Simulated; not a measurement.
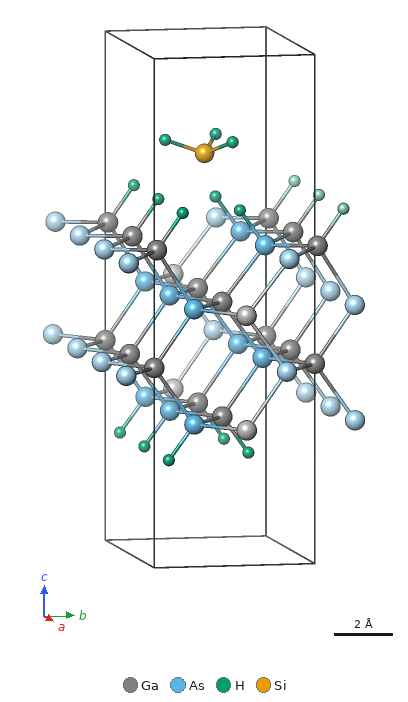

Figure 1. The structure as given in the input (ball-and-stick view of the cell of the calculation, with the vacuum cut short, seen slightly off an axis; neighbours outside the cell are drawn fainter). An atom can appear more than once, as a periodic image.

**Ga₈SiAs₈H₁₁: geometry relaxation (part 1 of 4)**

System: Ga₈SiAs₈H₁₁ (slab, 28 atoms in the cell).
Method: DFT PBE+D3(BJ), scalar-relativistic, plane waves, PAW, spin-polarised.

The structure derives from an entry of the Crystallography Open Database. The input holds or restrains some coordinates. Forces given for the steps count only the free coordinates. It belongs to a series of runs on one base structure; here: 1 SiH3 a cell, anchor, over a hollow H-H-H site.

### The input
```yaml
crystal:
  lattice:
    - [8.026711935, 0.0, 0.0]
    - [0.0, 5.6757424398, 0.0]
    - [0.0, 0.0, 27.0607833656]
  atoms:
    - { symbol: Ga, position: [0.25, 0.5, 0.3423984286] }
    - { symbol: Ga, position: [0.75, 0.5, 0.3423984286] }
    - { symbol: As, position: [0.5, 0.25, 0.3423984286] }
    - { symbol: As, position: [0.0, 0.25, 0.3423984286] }
    - { symbol: Ga, position: [0.5, 0.0, 0.4165528962] }
    - { symbol: Ga, position: [0.0, 0.0, 0.4165528962] }
    - { symbol: As, position: [0.75, 0.75, 0.4165528962] }
    - { symbol: As, position: [0.25, 0.75, 0.4165528962] }
    - { symbol: Ga, position: [0.75, 0.4986944956, 0.4897704254] }
    - { symbol: Ga, position: [0.25, 0.4986944956, 0.4897704254] }
    - { symbol: As, position: [0.0, 0.2486248588, 0.4906635967] }
    - { symbol: As, position: [0.5, 0.2486248588, 0.4906635967] }
    - { symbol: Ga, position: [0.0, 0.0165284824, 0.5679221236] }
    - { symbol: Ga, position: [0.5, 0.0165284824, 0.5679221236] }
    - { symbol: As, position: [0.25, 0.7657397465, 0.5613261847] }
    - { symbol: As, position: [0.75, 0.7657397465, 0.5613261847] }
    - { symbol: H, position: [0.25, 0.6617848712, 0.2951439566] }
    - { symbol: H, position: [0.75, 0.6617848712, 0.2951439566] }
    - { symbol: H, position: [0.5, 0.0908522635, 0.2973747396] }
    - { symbol: H, position: [0.0, 0.0908522635, 0.2973747396] }
    - { symbol: H, position: [0.0, 0.1773851572, 0.6149238468] }
    - { symbol: H, position: [0.5, 0.1773851572, 0.6149238468] }
    - { symbol: H, position: [0.25, 0.6092491191, 0.6070024356] }
    - { symbol: H, position: [0.75, 0.6092491191, 0.6070024356] }
    - { symbol: Si, position: [0.5, 0.4652944651, 0.6722023069], spin: 1.0 }
    - { symbol: H, position: [0.5056971511, 0.2187372883, 0.6910343565] }
    - { symbol: H, position: [0.6481362434, 0.5955506101, 0.6910343565] }
    - { symbol: H, position: [0.3461666055, 0.581595497, 0.6910343565] }
basis:
  ecutwfc: 420
kpoints:
  mp_grid: { grid: [2, 3, 1] }
hamiltonian:
  xc: pbe
  dispersion: d3bj
scf:
  occupations: { method: gaussian, width: 0.05 }
output:
  forces: true
  eigenvalues: true
  populations: true
magnetization:
  spin_polarized: true
relax:
  adjacent_minimum: "off"
  f_tol: 0.04
  max_steps: 100
  constraints: [{ sites: [0, 1, 2, 3, 4, 5, 6, 7] }]
efield:
  axis: 3
  dipole_correction: true
  ramp_width: 0.04
```

Run as:
```bash
dft run input.yaml --threads 8 --pin off --max-ram 20480MiB --backend cpu --events-out ev --progress --plain --runs-dir out
```

### Output
```
Engine: dft, x86_64-unknown-linux-gnu
Pseudopotentials: kind: paw
Pseudopotential: Ga, paw, valence charge 13, recommended cutoff 420 eV (normal), Ga.paw
Pseudopotential: As, paw, valence charge 15, recommended cutoff 420 eV (normal), As.paw
Pseudopotential: H, paw, valence charge 1, recommended cutoff 420 eV (normal), H.paw
Pseudopotential: Si, paw, valence charge 4, recommended cutoff 420 eV (normal), Si.paw
Functional definition: PBE
  parameter kappa = 0.804
  parameter beta = 0.06672455060314922
  exchange = pbe_x(kappa = kappa, mu = beta*pi^2/3)
  correlation = pbe_c(beta = beta)
Crystal: 28 atoms, lattice volume = 1232.823 Å³
Basis set: ecut = 420 eV, 24203 PW (Γ), exchange–correlation on 108×80×384 points (8 copies of the dense FFT grid, shifted against one another)
Bands: 148, of which v1, the nominal top of the filled ones, is band 120 counted from 1 (119 counted from 0)
Symmetry: 1 space group operations
k-points: 4 of 6 (time reversal used)
Non-local potential: Ga, projectors of the file, l = 0: 2, l = 1: 2, l = 2: 3, l = 3: 1
Non-local potential: As, projectors of the file, l = 0: 2, l = 1: 2, l = 2: 3, l = 3: 1
Non-local potential: H, projectors of the file, l = 0: 2, l = 1: 1
Non-local potential: Si, projectors of the file, l = 0: 2, l = 1: 2, l = 2: 2
PAW form: soft (Blöchl's): semilocal exchange-correlation on the pseudo side does not see the compensation charge
PAW one-centre angular grid: Ga, 590 points (default); XC on 64 Gauss nodes
PAW one-centre angular grid: As, 590 points (default); XC on 64 Gauss nodes
PAW one-centre angular grid: H, 110 points (default); XC on 64 Gauss nodes
PAW one-centre angular grid: Si, 110 points (default); XC on 64 Gauss nodes
Starting moments: Σ|m| = 1 μB on 1 of 28 sites
Initial wavefunctions: pseudopotential atomic-orbital guess
Functional: x = pbe(κ = 0.804, μ = 0.2195149727645171), c = pbe(β = 0.06672455060314922)
SCF iter   1: F=—  HF=-69932.523206 eV  |F-HF|=—  |Δ(HF+E_count)|=         —  Δρ=1.71e-2 (↑1.66e-2 ↓1.71e-2)  dr2=1.31e1  dr2_m=6.02e-2  M=1.000 μB ∫|m|=1.027 μB  β_m=0.30  ethr=3.10e-3  p=0.000 e·Å  D=4.61e-7 V/Å  ΔV_dip=-0.00 eV  dr2_dipole=5.51e-3  V_vac-E_F(+/−)=5.93/5.93 eV  ⟨swp⟩=6.8  Hψ=4963  notcnv=0  defer=26
efield: sawtooth ramp at fractional position 0.9731 (placed from the atoms, in the widest stretch of the axis that holds none; the zero of the levels goes with the place), width 0.0400; the density the first Hamiltonian is built on has a dipole p = 0.000 e·Å; the dipole correction subtracts the counter field D = 4.61e-7 V/Å, which shifts the + side's vacuum level by -0.00 eV against the − side's; the planar-averaged density in the ramp window peaks in size at 1.4e-6 e/Å³
preconditioner: auto → Resta (q_TF=auto, 2.076 Å⁻¹)  ε∞=2.0  [insulator: Δε(μ)=0.405 eV  Ē_g=13.666 eV  σ=0.050 eV  W_gap=1.00  n_scr=182 (ndim 8)  ℏωp=13.3 eV  f_vac=0.565  D(μ)=0.00/eV (n_scr^D=0)  ε∞_Penn≈2.0  vacuum switching on, ρ_ref=1.4e-2 e/Å³]
spin=Collinear: Resta preconditioning applied to the charge; magnetization (m = ρ↑ − ρ↓) channel mixes plain (no charge-response kernel on spin).
SCF iter   2: F=—  HF=-69930.263302 eV  |F-HF|=—  |Δ(HF+E_count)|=    2.26e0  Δρ=1.15e-2 (↑1.11e-2 ↓1.15e-2)  dr2=5.61e0  dr2_m=3.35e-2  M=1.000 μB ∫|m|=1.029 μB  β_m=0.30  ethr=3.10e-3  p=-0.057 e·Å  D=-8.40e-3 V/Å  ΔV_dip=0.23 eV  dr2_dipole=5.99e-5  V_vac-E_F(+/−)=5.69/5.47 eV  ⟨swp⟩=2.0  Hψ=1446  notcnv=0  defer=166  κ⁻¹=1.0e0(r=1)
SCF iter   3: F=—  HF=-69928.813007 eV  |F-HF|=—  |Δ(HF+E_count)|=    1.45e0  Δρ=3.20e-3 (↑3.06e-3 ↓3.20e-3)  dr2=4.08e-1  dr2_m=1.97e-2  M=1.000 μB ∫|m|=1.033 μB  β_m=0.30  ethr=2.35e-3  p=-0.054 e·Å  D=-7.93e-3 V/Å  ΔV_dip=0.21 eV  dr2_dipole=3.88e-4  V_vac-E_F(+/−)=5.00/4.78 eV  ⟨swp⟩=2.8  Hψ=1342  notcnv=0  defer=166  κ⁻¹=3.3e-2(r=2)
SCF iter   4: F=—  HF=-69928.793407 eV  |F-HF|=—  |Δ(HF+E_count)|=   1.96e-2  Δρ=1.58e-3 (↑1.58e-3 ↓1.52e-3)  dr2=6.60e-2  dr2_m=1.14e-2  M=1.000 μB ∫|m|=1.037 μB  β_m=0.30  ethr=1.71e-4  p=-0.066 e·Å  D=-9.68e-3 V/Å  ΔV_dip=0.26 eV  dr2_dipole=2.16e-3  V_vac-E_F(+/−)=4.67/4.41 eV  ⟨swp⟩=2.0  Hψ=1681  notcnv=0  defer=174  κ⁻¹=9.6e-3(r=3)
SCF iter   5: F=—  HF=-69928.815359 eV  |F-HF|=—  |Δ(HF+E_count)|=   2.20e-2  Δρ=1.04e-3 (↑1.04e-3 ↓9.26e-4)  dr2=1.56e-2  dr2_m=6.52e-3  M=1.000 μB ∫|m|=1.041 μB  β_m=0.30  ethr=2.76e-5  p=-0.031 e·Å  D=-4.55e-3 V/Å  ΔV_dip=0.12 eV  dr2_dipole=5.98e-4  V_vac-E_F(+/−)=4.54/4.42 eV  ⟨swp⟩=2.0  Hψ=1313  notcnv=0  defer=174  κ⁻¹=3.9e-3(r=4)
SCF iter   6: F=—  HF=-69928.830170 eV  |F-HF|=—  |Δ(HF+E_count)|=   1.48e-2  Δρ=6.84e-4 (↑6.84e-4 ↓5.95e-4)  dr2=2.72e-3  dr2_m=3.71e-3  M=1.000 μB ∫|m|=1.045 μB  β_m=1.20  ethr=6.53e-6  p=-0.040 e·Å  D=-5.88e-3 V/Å  ΔV_dip=0.16 eV  dr2_dipole=2.01e-7  V_vac-E_F(+/−)=4.49/4.33 eV  ⟨swp⟩=2.0  Hψ=1440  notcnv=0  defer=174
Mixer restart at iter 6: flushing history
spin-set hold released at iteration 6 (site moments contracting): the magnetisation degrees of freedom join the quasi-Newton model from the next iteration; the mixer history was flushed
SCF iter   7: F=—  HF=-69928.844509 eV  |F-HF|=—  |Δ(HF+E_count)|=   1.43e-2  Δρ=2.26e-4 (↑2.26e-4 ↓2.23e-4)  dr2=1.50e-3  dr2_m=5.89e-5  M=1.000 μB ∫|m|=1.062 μB  β_m=0.33  ethr=1.14e-6  p=-0.040 e·Å  D=-5.94e-3 V/Å  ΔV_dip=0.16 eV  dr2_dipole=8.59e-7  V_vac-E_F(+/−)=4.47/4.31 eV  ⟨swp⟩=3.0  Hψ=1675  notcnv=0  defer=174
density mixer auto → msr1: gapped (density of states about μ 0.08 of a free-electron gas's, 182 screened modes)
SCF iter   8: F=—  HF=-69928.845038 eV  |F-HF|=—  |Δ(HF+E_count)|=   5.30e-4  Δρ=1.70e-4 (↑1.47e-4 ↓1.70e-4)  dr2=6.85e-4  dr2_m=6.08e-5  M=1.000 μB ∫|m|=1.065 μB  β_m=0.66  ethr=6.27e-7  p=-0.040 e·Å  D=-5.85e-3 V/Å  ΔV_dip=0.16 eV  dr2_dipole=3.33e-8  V_vac-E_F(+/−)=4.47/4.31 eV  ⟨swp⟩=2.4  Hψ=1525  notcnv=0  defer=174
SCF iter   9: F=—  HF=-69928.846029 eV  |F-HF|=—  |Δ(HF+E_count)|=   9.91e-4  Δρ=2.50e-5 (↑2.50e-5 ↓2.43e-5)  dr2=9.84e-5  dr2_m=5.74e-7  M=1.000 μB ∫|m|=1.063 μB  β_m=0.61  ethr=2.87e-7  p=-0.042 e·Å  D=-6.23e-3 V/Å  ΔV_dip=0.17 eV  dr2_dipole=1.59e-5  V_vac-E_F(+/−)=4.47/4.30 eV  ⟨swp⟩=2.0  Hψ=1326  notcnv=0  defer=174
SCF iter  10: F=-69928.846020 eV  HF=-69928.846048 eV  |F-HF|=2.84e-5  |Δ(HF+E_count)|=   1.89e-5  Δρ=1.06e-5 (↑1.06e-5 ↓1.05e-5)  dr2=3.11e-5  dr2_m=5.75e-8  M=1.000 μB ∫|m|=1.063 μB  ethr=1.67e-8  p=-0.039 e·Å  D=-5.73e-3 V/Å  ΔV_dip=0.16 eV  dr2_dipole=9.72e-6  V_vac-E_F(+/−)=4.47/4.31 eV  ⟨swp⟩=13.4  Hψ=5775  notcnv=0
SCF 1 converged in 10 iterations: F = -69928.846020 eV  dr2 = 3.11e-5
  greatest PAW one-centre occupation: 0.999 electrons in one spin orbital (limit 2), on the As atom at site 15 (counted from 0), in its partial waves of l = 2
relax step   1: F+E_penalty+E_count = -69928.84601995 eV  Δ(F+E_penalty+E_count) = +0.000e0 eV  max|allowed force component| = 3.357e-1 eV/Å  Δτ_max = 0.0000 Å  (10 SCF iters, dr2 threshold 4.00e-5 eV, accepted)
Initial density: handed on by an earlier stage of this run
Starting moments: Σ|m| = 1 μB on 1 of 28 sites; this step starts from the density that it was given
Initial wavefunctions: those handed on with the density
iter 1 solved again at ethr=5.41e-5 eV; its pass at ethr=3.10e-3 eV (dr2=1.29e-1 eV) is discarded
SCF iter   1: F=—  HF=-69928.950440 eV  |F-HF|=—  |Δ(HF+E_count)|=         —  Δρ=2.13e-3 (↑1.97e-3 ↓2.13e-3)  dr2=1.28e-1  dr2_m=3.73e-3  M=1.000 μB ∫|m|=1.069 μB  β_m=1.20  ethr=5.41e-5  p=-0.039 e·Å  D=-5.73e-3 V/Å  ΔV_dip=0.16 eV  dr2_dipole=3.83e-5  V_vac-E_F(+/−)=4.37/4.21 eV  ⟨swp⟩=1.9  Hψ=3466  notcnv=0  defer=174
efield: sawtooth ramp at fractional position 0.9731 (handed on by an earlier solve), width 0.0400; the density the first Hamiltonian is built on has a dipole p = -0.039 e·Å; the dipole correction subtracts the counter field D = -5.73e-3 V/Å, which shifts the + side's vacuum level by +0.16 eV against the − side's; the planar-averaged density in the ramp window peaks in size at 4.9e-7 e/Å³
preconditioner: auto → Resta (q_TF=auto, 2.076 Å⁻¹)  ε∞=1.9  [insulator: Δε(μ)=0.975 eV  Ē_g=13.898 eV  σ=0.050 eV  W_gap=1.00  n_scr=182 (ndim 8)  ℏωp=13.3 eV  f_vac=0.593  D(μ)=0.00/eV (n_scr^D=0)  ε∞_Penn≈1.9  vacuum switching on, ρ_ref=1.4e-2 e/Å³]
spin=Collinear: Resta preconditioning applied to the charge; magnetization (m = ρ↑ − ρ↓) channel mixes plain (no charge-response kernel on spin).
SCF iter   2: F=—  HF=-69928.945601 eV  |F-HF|=—  |Δ(HF+E_count)|=   4.84e-3  Δρ=1.36e-3 (↑1.33e-3 ↓1.36e-3)  dr2=5.49e-2  dr2_m=3.61e-5  M=1.000 μB ∫|m|=1.070 μB  β_m=1.20  ethr=5.37e-5  p=-0.038 e·Å  D=-5.52e-3 V/Å  ΔV_dip=0.15 eV  dr2_dipole=1.60e-4  V_vac-E_F(+/−)=4.42/4.27 eV  ⟨swp⟩=2.5  Hψ=1292  notcnv=0  defer=174  κ⁻¹=1.0e0(r=1)
density mixer auto → broyden: gapped, where msr1 would fit the directions that read negative (density of states about μ 0.08 of a free-electron gas's, 182 screened modes)
SCF iter   3: F=—  HF=-69928.936982 eV  |F-HF|=—  |Δ(HF+E_count)|=   8.62e-3  Δρ=4.39e-4 (↑4.39e-4 ↓4.14e-4)  dr2=5.42e-3  dr2_m=6.00e-5  M=1.000 μB ∫|m|=1.069 μB  β_m=1.20  ethr=2.30e-5  p=-0.057 e·Å  D=-8.40e-3 V/Å  ΔV_dip=0.23 eV  dr2_dipole=3.90e-4  V_vac-E_F(+/−)=4.46/4.24 eV  ⟨swp⟩=2.1  Hψ=1267  notcnv=0  defer=174  κ⁻¹=1.3e-1(r=2)
SCF iter   4: F=—  HF=-69928.937573 eV  |F-HF|=—  |Δ(HF+E_count)|=   5.91e-4  Δρ=1.71e-4 (↑1.67e-4 ↓1.71e-4)  dr2=1.38e-3  dr2_m=4.46e-6  M=1.000 μB ∫|m|=1.069 μB  β_m=1.20  ethr=2.27e-6  p=-0.045 e·Å  D=-6.64e-3 V/Å  ΔV_dip=0.18 eV  dr2_dipole=4.02e-6  V_vac-E_F(+/−)=4.45/4.27 eV  ⟨swp⟩=2.0  Hψ=1440  notcnv=0  defer=174  κ⁻¹=3.1e-2(r=3)
SCF iter   5: F=—  HF=-69928.937650 eV  |F-HF|=—  |Δ(HF+E_count)|=   7.78e-5  Δρ=8.63e-5 (↑8.28e-5 ↓8.63e-5)  dr2=3.27e-4  dr2_m=1.31e-6  M=1.000 μB ∫|m|=1.069 μB  β_m=1.20  ethr=5.76e-7  p=-0.043 e·Å  D=-6.37e-3 V/Å  ΔV_dip=0.17 eV  dr2_dipole=1.24e-5  V_vac-E_F(+/−)=4.42/4.25 eV  ⟨swp⟩=2.0  Hψ=1258  notcnv=0  defer=174  κ⁻¹=6.5e-3(r=4)
SCF iter   6: F=—  HF=-69928.937696 eV  |F-HF|=—  |Δ(HF+E_count)|=   4.57e-5  Δρ=2.40e-5 (↑2.40e-5 ↓2.34e-5)  dr2=2.80e-5  dr2_m=5.46e-7  M=1.000 μB ∫|m|=1.069 μB  β_m=1.20  ethr=1.37e-7  p=-0.038 e·Å  D=-5.57e-3 V/Å  ΔV_dip=0.15 eV  dr2_dipole=4.01e-8  V_vac-E_F(+/−)=4.40/4.25 eV  ⟨swp⟩=2.5  Hψ=1258  notcnv=0  defer=174  κ⁻¹=4.5e-4(r=5)
SCF iter   7: F=—  HF=-69928.937705 eV  |F-HF|=—  |Δ(HF+E_count)|=   8.55e-6  Δρ=1.27e-5 (↑1.26e-5 ↓1.27e-5)  dr2=9.28e-6  dr2_m=6.70e-8  M=1.000 μB ∫|m|=1.069 μB  β_m=1.20  ethr=2.95e-9  p=-0.038 e·Å  D=-5.55e-3 V/Å  ΔV_dip=0.15 eV  dr2_dipole=4.05e-11  V_vac-E_F(+/−)=4.40/4.25 eV  ⟨swp⟩=12.6  Hψ=4990  notcnv=0  κ⁻¹=8.9e-5(r=6)
SCF iter   8: F=-69928.937712 eV  HF=-69928.937711 eV  |F-HF|=8.10e-7  |Δ(HF+E_count)|=   6.05e-6  Δρ=4.19e-6 (↑3.84e-6 ↓4.19e-6)  dr2=7.94e-7  dr2_m=2.27e-8  M=1.000 μB ∫|m|=1.069 μB  ethr=2.95e-9  p=-0.038 e·Å  D=-5.53e-3 V/Å  ΔV_dip=0.15 eV  dr2_dipole=2.77e-9  V_vac-E_F(+/−)=4.40/4.25 eV  ⟨swp⟩=8.0  Hψ=3773  notcnv=0
SCF 2 converged in 8 iterations: F = -69928.937712 eV  dr2 = 7.94e-7
[... from here on the iterations of each SCF are left out, up to the last one ...]
relax step   2: F+E_penalty+E_count = -69928.93771156 eV  Δ(F+E_penalty+E_count) = -9.169e-2 eV  max|allowed force component| = 2.448e-1 eV/Å  Δτ_max = 0.1947 Å  (8 SCF iters, dr2 threshold 7.04e-6 eV, accepted)
[... from here on the SCF iterations and repeated set-up lines of each step are left out, up to the last step ...]
SCF 3 converged in 9 iterations: F = -69929.007170 eV  dr2 = 1.53e-7
relax step   3: F+E_penalty+E_count = -69929.00717001 eV  Δ(F+E_penalty+E_count) = -6.946e-2 eV  max|allowed force component| = 4.052e-1 eV/Å  Δτ_max = 0.1962 Å  (9 SCF iters, dr2 threshold 3.75e-6 eV, accepted)
SCF 4 converged in 7 iterations: F = -69929.116033 eV  dr2 = 1.58e-5
relax step   4: F+E_penalty+E_count = -69929.11603329 eV  Δ(F+E_penalty+E_count) = -1.089e-1 eV  max|allowed force component| = 7.223e-1 eV/Å  Δτ_max = 0.1952 Å  (7 SCF iters, dr2 threshold 8.73e-5 eV, accepted)
SCF 5 converged in 7 iterations: F = -69929.271306 eV  dr2 = 1.80e-5
relax step   5: F+E_penalty+E_count = -69929.27130582 eV  Δ(F+E_penalty+E_count) = -1.553e-1 eV  max|allowed force component| = 9.561e-1 eV/Å  Δτ_max = 0.1953 Å  (7 SCF iters, dr2 threshold 1.00e-4 eV, accepted)
SCF 6 converged in 7 iterations: F = -69929.477662 eV  dr2 = 7.23e-6
relax step   6: F+E_penalty+E_count = -69929.47766247 eV  Δ(F+E_penalty+E_count) = -2.064e-1 eV  max|allowed force component| = 5.344e-1 eV/Å  Δτ_max = 0.1946 Å  (7 SCF iters, dr2 threshold 1.00e-4 eV, accepted)
SCF 7 converged in 7 iterations: F = -69929.550972 eV  dr2 = 1.31e-5
relax step   7: F+E_penalty+E_count = -69929.55097250 eV  Δ(F+E_penalty+E_count) = -7.331e-2 eV  max|allowed force component| = 2.501e-1 eV/Å  Δτ_max = 0.2000 Å  (7 SCF iters, dr2 threshold 8.92e-5 eV, accepted)
SCF 8 converged in 8 iterations: F = -69929.552026 eV  dr2 = 1.41e-6
relax step   8: F+E_penalty+E_count = -69929.55202573 eV  Δ(F+E_penalty+E_count) = -1.053e-3 eV  max|allowed force component| = 7.611e-1 eV/Å  Δτ_max = 0.1902 Å  (8 SCF iters, dr2 threshold 1.37e-5 eV, accepted)
SCF 9 converged in 7 iterations: F = -69929.623127 eV  dr2 = 1.57e-5
relax step   9: F+E_penalty+E_count = -69929.62312724 eV  Δ(F+E_penalty+E_count) = -7.110e-2 eV  max|allowed force component| = 9.499e-2 eV/Å  Δτ_max = 0.2000 Å  (7 SCF iters, dr2 threshold 1.00e-4 eV, accepted)
SCF 10 converged in 11 iterations: F = -69929.609431 eV  dr2 = 6.62e-9
relax step  10: F+E_penalty+E_count = -69929.60943072 eV  Δ(F+E_penalty+E_count) = +1.370e-2 eV  max|allowed force component| = 2.825e-1 eV/Å  Δτ_max = 0.1554 Å  (11 SCF iters, rejected (line search))
SCF 11 converged in 10 iterations: F = -69929.630195 eV  dr2 = 1.60e-8
relax step  11: F+E_penalty+E_count = -69929.63019540 eV  Δ(F+E_penalty+E_count) = -7.068e-3 eV  max|allowed force component| = 4.188e-2 eV/Å  Δτ_max = 0.0777 Å  (10 SCF iters, accepted)
SCF 12 converged in 10 iterations: F = -69929.635346 eV  dr2 = 8.76e-9
relax step  12: F+E_penalty+E_count = -69929.63534631 eV  Δ(F+E_penalty+E_count) = -5.151e-3 eV  max|allowed force component| = 3.626e-2 eV/Å  Δτ_max = 0.0994 Å  (10 SCF iters, accepted)
SCF 13 converged in 10 iterations: F = -69929.639186 eV  dr2 = 1.72e-8
relax step  13: F+E_penalty+E_count = -69929.63918556 eV  Δ(F+E_penalty+E_count) = -3.839e-3 eV  max|allowed force component| = 1.404e-2 eV/Å  Δτ_max = 0.1463 Å  (10 SCF iters, accepted)
SCF 14 converged in 10 iterations: F = -69929.640464 eV  dr2 = 6.44e-9
relax step  14: F+E_penalty+E_count = -69929.64046448 eV  Δ(F+E_penalty+E_count) = -1.279e-3 eV  max|allowed force component| = 1.421e-2 eV/Å  Δτ_max = 0.1054 Å  (10 SCF iters, accepted)
```

Timing: the PBE+D3(BJ) relaxation behind this (28 atoms in its input) needed 11 min on 8 threads of AMD EPYC 7R43 (Zen 3), with a peak memory of 5.1 GiB. The host was shared, and the program was a development build.
